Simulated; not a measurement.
# Relaxation around a C interstitial in MgAl₂C₂

A C interstitial in MgAl₂C₂, a crystal with space group P3̄m1: neutral, in a supercell of 91 atoms. The atoms were relaxed with PBEsol.

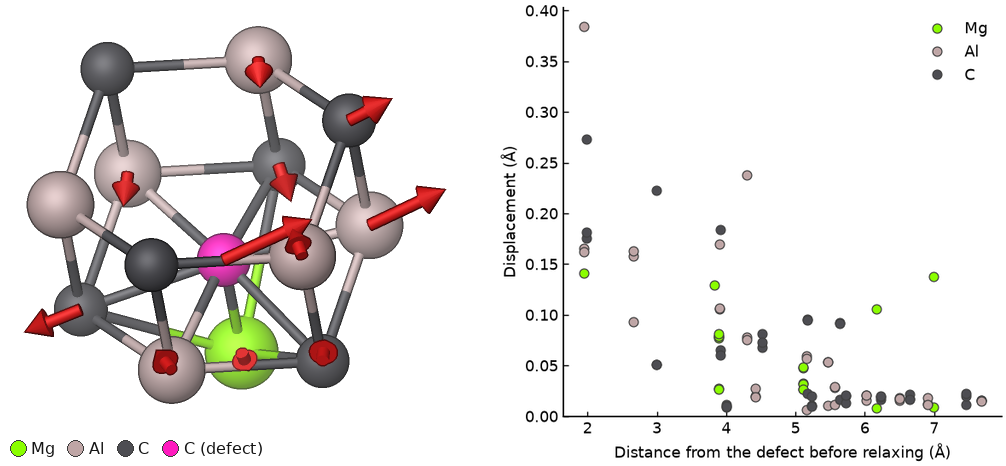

Left: the surroundings of the defect before relaxing, with arrows 3 times as long as the displacements. Right: how far each other atom moves.

The nearest neighbours of the C atom are one Mg, three Al and three C. Some of them move toward it and others away: Mg from 1.94 Å to 2.27 Å; Al from 1.95 Å to 1.90–2.11 Å; C from 1.99 Å to 1.74–2.70 Å. Two Al from farther out come as near as that, 2.33 Å away. C itself leaves the site's centre by 0.44 Å. The largest displacement of another atom is 0.38 Å; beyond 5.1 Å, half the shortest distance between a defect and its periodic image, no atom moves by more than 0.14 Å.

Cost of the run (relaxation of atoms, PBEsol, Mg18Al36C37, 91 atoms, k-mesh 1×1×1, cutoff 420 eV): 3.7 min of wall time on 4 threads of Arm Neoverse V1, shared host.
